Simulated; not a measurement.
**Single-point calculation of CH3NOS**

System: CH3NOS.
Method: RKS PBE-D4/def2-TZVPP.

The geometry comes from this level: PBE0-D4/def2-TZVP.

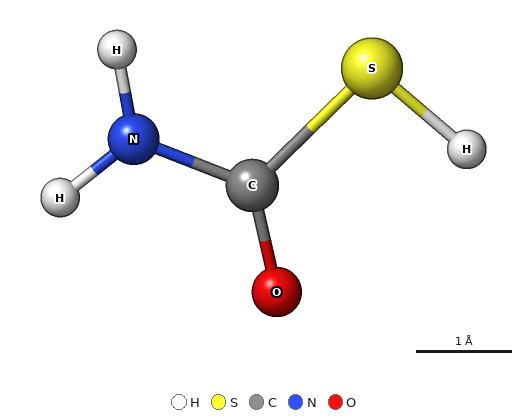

Fig. 1: The structure as given in the input (ball-and-stick view, seen at a tilt). Bond lengths as drawn: C–N 1.35 Å, C–O 1.20 Å, C–S 1.80 Å, H–N 1.00 Å and H–S 1.34 Å.

Input file
```yaml
crystal:
  periodic: [false, false, false]
  atoms:
    - {symbol: H, position_ang: [-1.877518, 0.146376, 0.412026]}
    - {symbol: S, position_ang: [-1.141973, 1.157188, -0.068833]}
    - {symbol: C, position_ang: [0.349169, 0.149524, -0.129438]}
    - {symbol: N, position_ang: [1.411549, 0.842791, -0.595211]}
    - {symbol: O, position_ang: [0.379818, -1.003858, 0.208601]}
    - {symbol: H, position_ang: [1.346695, 1.805633, -0.868326]}
    - {symbol: H, position_ang: [2.292258, 0.364157, -0.666229]}
basis:
  gaussian: {orbitals: def2-TZVPP}
hamiltonian: {xc: pbe, dispersion: d4}
```

Run on 4 threads of Arm Neoverse V1, 23 GiB of memory available, shared host.

Command:
```bash
dft run in.yaml --threads 4 --pin off --events-out ev --progress --plain --max-ram 9574MiB
```

The program's output
```
Functional definition: PBE
  name "PBE"
  cite "Perdew, Burke & Ernzerhof, Phys. Rev. Lett. 77, 3865 (1996) doi:10.1103/PhysRevLett.77.3865"
  parent pbe
  parameter kappa = 0.804
  parameter beta = 0.06672455060314922
  exchange = pbe_x(kappa = kappa, mu = beta*pi^2/3)
  correlation = pbe_c(beta = beta)
947 factors; their error is unknown
mean field evaluation 1: about -15440.2814 eV, gradient 7.7e1 eV
mean field evaluation 2: about -15319.6299 eV, gradient 2.0e2 eV
mean field evaluation 4: about -15450.0704 eV, gradient 2.7e1 eV
mean field evaluation 8: about -15451.4089 eV, gradient 4.5e-1 eV
mean field evaluation 16: about -15451.4039 eV, gradient 3.3e-4 eV
mean field -15451.40391643 eV, -567.8286205910 hartree, gradient 4.2e-5 eV, S^2 0.000000; 0 other end points of the search recorded, 0 dependent functions left out
reference -15451.40394626 eV, -567.8286216871 hartree; 20, 20 occupied and 157, 157 virtual orbitals, 947 factors
Total energy: -15451.53307343 eV, -567.8333670234 hartree
```

Key numbers

```csv
quantity,value
outcome,converged
total energy,−15451.5331 eV
mean-field energy,−15451.4039 eV
dispersion energy,−0.1291 eV
SCF solution under orbital rotations,stable
wall time,1.2 s (CPU time 4 s)
peak memory,0.45 GiB
```
